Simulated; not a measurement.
# Atoms in LiNO₃

LiNO₃ (space group R3̄c, No. 167), with a = 4.592 Å and c = 14.308 Å. This is the relaxed structure, by LDA.

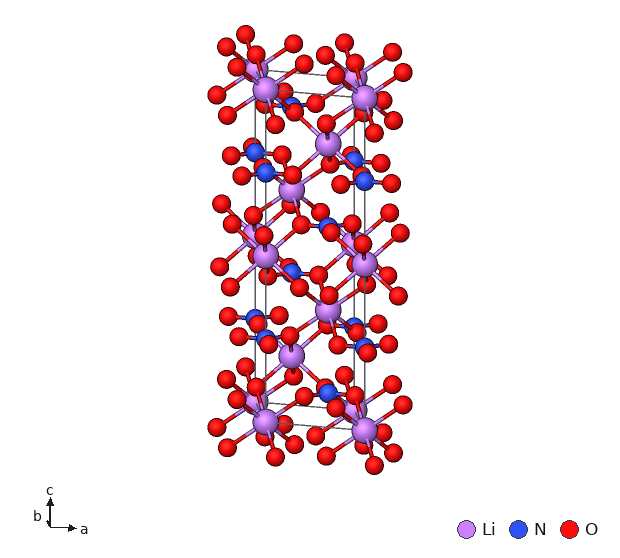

Thin lines mark the conventional cell. Atoms beyond the cell are drawn where they complete the neighbours of those inside.

**How many O atoms surround each Li, and how are they arranged?** Six O, at the corners of a regular octahedron, 2.07 Å away.

**By how many O atoms is N surrounded, and in which shape?** Three O, in a flat triangle, 1.25 Å away.

**And seen from O: to which atoms is it bound?** To two Li and one N.

Run time: 26 s on 8 threads of Arm Neoverse V1, shared host (cell relaxation, LDA, LiNO3, 10 atoms, k-mesh 6×6×6, cutoff 1142.9 eV).
